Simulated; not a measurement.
# The antisite C_Zn in CaZnC2O6 (R-3) at charge 0, part 2 of 2

Aim: the structure, spin and electronic states of C_Zn in CaZnC2O6 (R-3) with charge 0. The model is a cell of 80 host atoms with 1 Zn taken out and 1 C put in.

Plane-wave PAW DFT, PBEsol; relaxation and single points of a defect supercell.

So far: Starting point; Relaxing the atoms, PBEsol.

### 2. Relaxing the atoms, PBEsol (continued)

Level of this step: plane-wave PAW DFT, PBEsol; relaxation of all atoms of a defect supercell.

Step by step (22 of 23):

```csv
step,energy less that of the first step (eV),largest force component (eV/Å)
1,0.0000,5.2116
2,-1.1228,3.2167
3,-2.8416,0.8624
4,-3.1736,1.1439
5,-3.4872,1.3127
6,-3.7102,2.4997
7,-3.9977,1.1391
8,-4.2356,0.6738
9,-4.3654,0.5952
10,-4.4600,0.8790
11,-4.5147,0.7266
13,-4.5601,0.2799
14,-4.4867,0.3094
15,-4.5689,0.2569
16,-4.5735,0.0611
17,-4.5749,0.0338
18,-4.5677,0.1016
19,-4.5755,0.0410
20,-4.5748,0.0583
21,-4.5756,0.0349
22,-4.5752,0.0441
23,-4.5757,0.0120
```

Relaxation steps 12, 14, 18, 20, 22 were tried and not accepted.

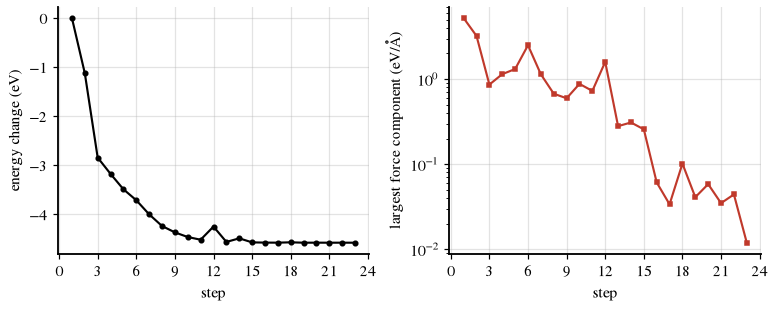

Energy and largest force along the relaxation.

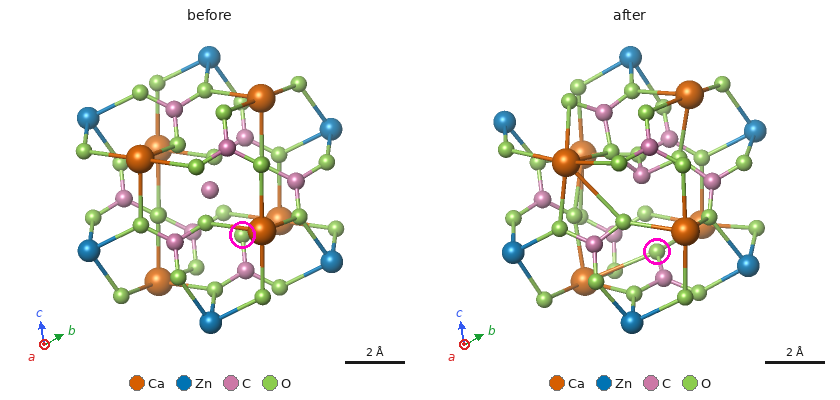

Before and after: the atoms that start within 5 Å of the centre. O16, which moves most, is ringed if it is among them.

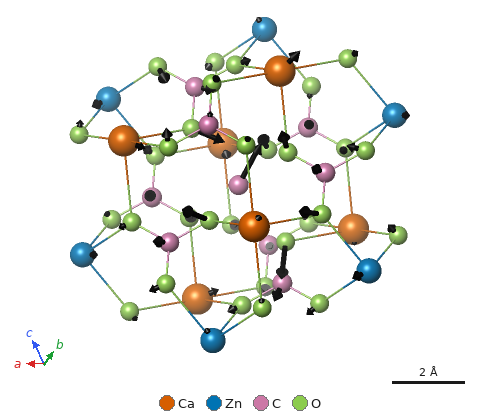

Displacements in the relaxation from the typed sites near the centre, exaggerated, the mean shift taken out; the longest in the cell stands for 0.75 Å.

The atoms that moved most (Å, from the sites as typed, ahead of the random displacement, the mean shift of all atoms taken out):

```csv
atom,dx,dy,dz,length
O16,0.279,0.161,-0.673,0.747
O20,0.268,-0.011,0.610,0.666
C12,-0.510,-0.297,0.286,0.656
O15,-0.023,-0.284,-0.524,0.596
O29,0.266,-0.305,-0.253,0.477
O19,-0.317,0.290,-0.173,0.464
O17,-0.009,0.009,0.444,0.444
O28,-0.031,0.374,0.209,0.430
```

The largest force component ends at 0.0120 eV/Å, within the tolerance of 0.02 eV/Å. The energy fell by 4.58 eV, counted from the randomly displaced start.

Neighbours of C12 at the end:

```csv
atom,distance (Å)
O19,1.480
O18,1.488
O17,1.574
C34,2.479
C4,2.527
C53,2.558
O29,2.851
O50,2.885
O20,2.910
```

Among the atoms that came to bonding distance: O17–C12 1.57 Å (from 2.10); O18–C12 1.49 Å (from 2.10); O19–C12 1.48 Å (from 2.10).

### 3. Single point

Defect states can disperse in a cell of this size, so the energy is taken again at a 2×2×2 shifted mesh, on the relaxed structure. This run also reports how far each state near the gap is spread.

The sampling is now a 2×2×2 shifted mesh.

q0.point/input.yaml reads:

```yaml
crystal:
  checkpoint: "../q0.relax.run"
  host: checkpoint
basis:
  ecutwfc: 420
  xc_grid: 2
hamiltonian:
  xc: pbesol
kpoints:
  mp_grid: { grid: [2, 2, 2], shift: [0.5, 0.5, 0.5] }
scf:
  occupations: { method: fermi_dirac, width: 0.01 }
  max_iter: 60
output:
  forces: true
  eigenvalues: true
  charged_corrections:
    epsilon: [3.38, 3.38, 2.61]
    static_epsilon: [10.54, 10.54, 8.61]
    defect_position: [0.25, 0.25, 0.75]
  eigenstates: { localisation: true }
  populations: true
  band_densities: [{ bands: [v1, v1] }, { bands: [c1, c1] }]
  write_density: true
  write_potential: true
  volumetric_format: npy
  elf: true
checkpoint:
  read: "../q0.relax.run"
  write: "../q0.point.run"
  compress: false
  write_wavefunctions: false
  write_every: 100000
```

On the command line:

```console
dft run input.yaml --threads 4 --pin off --max-ram 7536MiB --backend cpu --events-out ev --progress --plain --runs-dir out
```

Numbers of over 12 decimals in the logs are rounded to 6 here.

The log of the run:

```text
[...]
crystal.checkpoint: the structure is that of <dir>, a `relax` run, at its step 23: its result, under pbesol at a charge of 0 e; 80 atoms read, 0 with a starting moment; crystal.structure_sha256 for this input is
[...]
Crystal: 80 atoms, lattice volume = 851.613 Å³
Basis set: ecut = 420 eV, 16631 PW (Γ), exchange–correlation on 162×162×162 points (8 copies of the dense FFT grid, shifted against one another)
Bands: 340, of which v1, the nominal top of the filled ones, is band 260 counted from 1 (259 counted from 0)
Symmetry: 1 space group operations
[...]
k-points: 4 of 8 (time reversal used)
[...]
Stability of the state it starts from, as read at its close in the unpolarized treatment: not read negative (Ritz values of 1 − χ₀K, real part plus size of imaginary part, from 1.1 to 1.4, by its mixing steps under no symmetry)
[...]
iter 1 solved again at ethr=5.50e-7 eV; its pass at ethr=3.10e-3 eV (dr2=2.86e-3 eV) is discarded
[...]
SCF iter   7: F=-68453.900846 eV  HF=-68453.900846 eV  |F-HF|=1.16e-10  |Δ(HF+E_count)|=   7.49e-8  Δρ=2.04e-6  dr2=3.46e-8  ethr=1.92e-11  ⟨swp⟩=14.8  Hψ=10290  notcnv=0
SCF 1 converged in 7 iterations: F = -68453.900846 eV  dr2 = 3.46e-8
[...]
SCF converged after 7 iterations
Free energy (F): -68453.900846 eV
[...]
Internal energy: -68453.900846 eV  (E = F + TS)
E sigma→0 (E₀):  -68453.900846 eV
Fermi energy:    8.304175 eV
[...]
--- Forces (eV/Å), atoms counted from 1 ---
  atom   1  Ca    -0.00640957     0.00686247     0.01371873
  atom   2  Zn    -0.00041719     0.00193851    -0.00161527
  [... 1 atom left out ...]
  atom   4  C      0.02905549     0.05254545    -0.01139550
  [... 7 atoms left out ...]
  atom  12  C     -0.00183259     0.04040654    -0.02514556
  [... 2 atoms left out ...]
  atom  15  O     -0.00022379     0.01035779     0.01149709
  atom  16  O     -0.00409681    -0.00361319     0.01570798
  atom  17  O     -0.02131721    -0.03105796    -0.00629006
  atom  18  O      0.00047688    -0.03226349    -0.00774031
  atom  19  O     -0.00009806    -0.05628037     0.03769176
  atom  20  O      0.00620533     0.00750230    -0.02425887
  [... 8 atoms left out ...]
  atom  29  O     -0.01644154     0.01558432     0.02619866
  [... 4 atoms left out ...]
  atom  34  C      0.01320792     0.01331557    -0.00800928
  [... 46 atoms left out ...]
  max |Σ_I F_I| component: 9.80e-5 eV/Å
--- Band table (eV) ---
[...]
[... further k-points left out ...]
--- Löwdin populations: 80 sites ---
  site symbol       q [e]
     0     Ca      8.2935
     1     Zn     10.5037
  [... 1 atom left out ...]
     3      C      3.3264
  [... 7 atoms left out ...]
    11      C      3.8621
  [... 2 atoms left out ...]
    14      O      6.5754
    15      O      6.5757
    16      O      6.3564
    17      O      6.3584
    18      O      6.3183
    19      O      6.5706
  [... 8 atoms left out ...]
    28      O      6.5638
  [... 4 atoms left out ...]
    33      C      3.2925
  [... 46 atoms left out ...]
  spilling = 0.010548 (of n_electrons = 520.000000)
--- Band densities, each state counted as filled ---
  window                                       electrons  max residual (eV)  cut levels
  bands: [v1, v1]                               2.000000             1.4e-9           0
  bands: [c1, c1]                               2.000000             1.1e-4           0
```

The job ended after 44 s (4 threads of Intel Xeon 6975P-C (Granite Rapids), shared host; peak memory 5 GiB).

Under PBEsol at a 2×2×2 shifted mesh the largest force component on this structure is 0.06 eV/Å.

States next to the filling edge at the first k-point, on the run's own zero (eigenstates.tsv). The participation number counts the atoms that a state is spread over, of 80; bands count from 0.

```csv
spin,band,energy (eV),occupation,participation,largest share on,share
both,254,5.303,2.00,18.2,O15,0.11
both,255,5.352,2.00,40.8,O76,0.05
both,256,5.400,2.00,30.1,O67,0.06
both,257,5.436,2.00,24.3,O68,0.07
both,258,5.450,2.00,35.4,O45,0.06
both,259,7.032,2.00,2.7,C12,0.60
both,260,9.544,0.00,31.6,C53,0.09
both,261,9.771,0.00,43.7,C53,0.05
both,262,10.102,0.00,15.7,C4,0.16
both,263,10.127,0.00,9.8,C34,0.24
both,264,10.274,0.00,33.1,C4,0.11
```

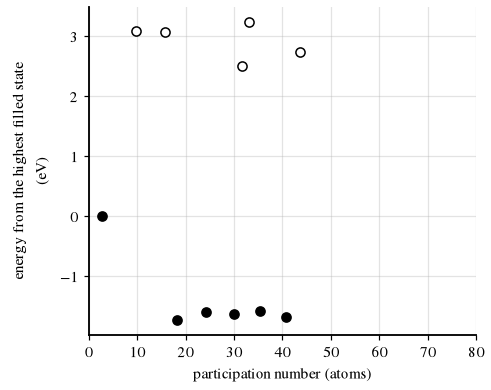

States next to the filling edge at the first k-point: energy against spread. Filled marks are occupied, open marks empty.

Under PBEsol at the first k-point of a 2×2×2 shifted mesh, the highest filled state is spread over 3 of 80 atoms, and the lowest empty one, 2.51 eV above it, is spread over 32 of 80 atoms.

Löwdin populations of the atoms near the centre, and their excess over far atoms of the same element, which can also hold differences between inequivalent host sites (the log counts sites from 0):

```csv
atom,distance from the centre (Å),electrons,excess
C12,0.65,3.862,0.556
O19,1.70,6.318,-0.330
O17,1.87,6.356,-0.292
O18,2.04,6.358,-0.290
O15,2.49,6.575,-0.073
O16,2.62,6.576,-0.073
O20,2.63,6.571,-0.078
C34,2.81,3.293,-0.014
```

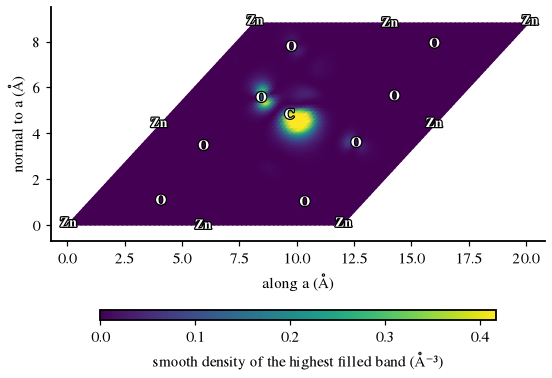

Smooth density of the highest filled band in the ac plane at fractional y = 0.250, through the centre, with atoms of Zn and O and C within 0.45 Å of it.

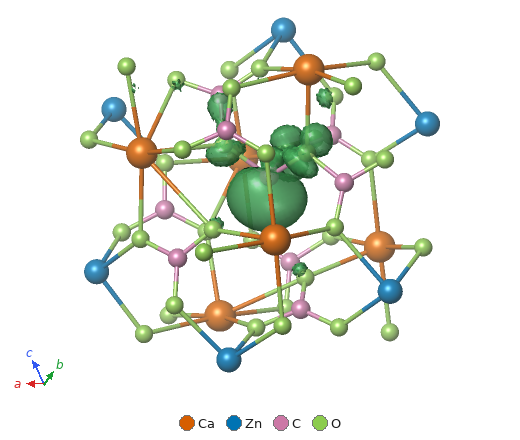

Surface of smooth density of the highest filled band = 0.052 Å⁻³, which holds about 70 % of the integral of its size. Atoms within 5.5 Å of the centre are drawn.

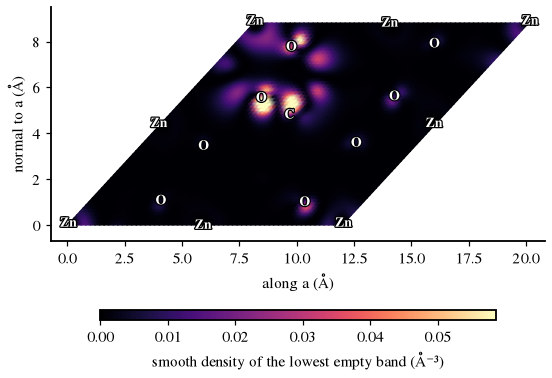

Smooth density of the lowest empty band in the ac plane at fractional y = 0.250, through the centre, with atoms of Zn and O and C within 0.45 Å of it.

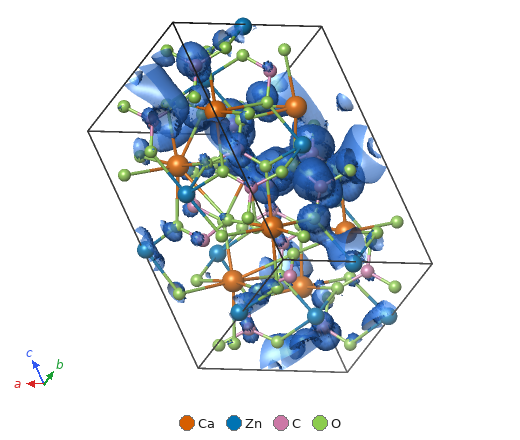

Surface of smooth density of the lowest empty band = 0.007 Å⁻³, which holds about 70 % of the integral of its size.

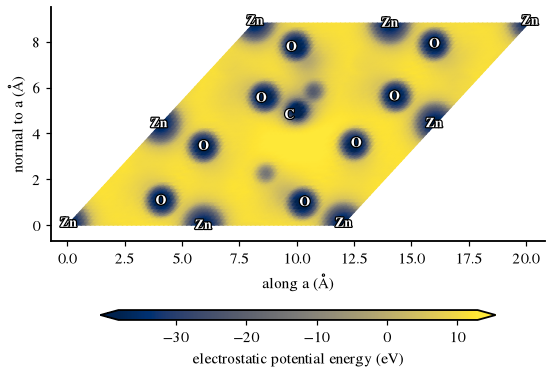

Electrostatic potential energy in the ac plane at fractional y = 0.250, through the centre, with atoms of Zn and O and C within 0.45 Å of it. With pseudopotentials it is smooth inside the atoms' cores, unlike the true potential.

### 4. What came out

```json
{
  "charge": "0",
  "total moment": "none, the run has no spin polarisation",
  "energy gained in the first finished relaxation of this state as set up": "4.58 eV, from the randomly displaced start",
  "largest displacement from the ideal sites": "0.75 Å",
  "neighbours of C12": "O 1.48, O 1.49, O 1.57, C 2.48, C 2.53, C 2.56 Å",
  "move of C12 off its site": "0.66 Å",
  "highest filled state at the first k-point": "spread over 3 of 80 atoms",
  "lowest empty state at the first k-point": "2.51 eV above it, spread over 32 of 80 atoms"
}
```

What this shows: At charge 0 the cell relaxes by 4.58 eV from its start (a figure that depends in part on that start) in its first finished relaxation; after the last one (PBEsol) atoms stand up to 0.75 Å from the ideal sites; at the first k-point the highest filled state is spread over 3 of 80 atoms and the lowest empty one lies 2.51 eV above it. The energy fell by 4.576 eV from the randomly displaced start; against the sites as typed, O16 ends farthest off, by 0.75 Å, once the mean shift is taken out. C12 ends 0.65 Å from where it was put, so the defect's name tells the start alone. What this leaves open: PBEsol makes the gap too small and tends to spread out bound carriers.

[Logs are printed without paths, hosts, clocks, repeated set-up lines and the standing remarks that a program may print on its own settings, such as how far it seeks lower states.]

[Hosts, paths, dates, database ids (printed as entryN), source tags and the programs' standing remarks are cut or masked in the printed files.]

[A defect's name tells the site on which it was built; relaxed atoms can leave that site.]

[For some hosts the program warned that the k-mesh of the response run may be too coarse for force constants and the static dielectric constant; such warnings are not shown here.]
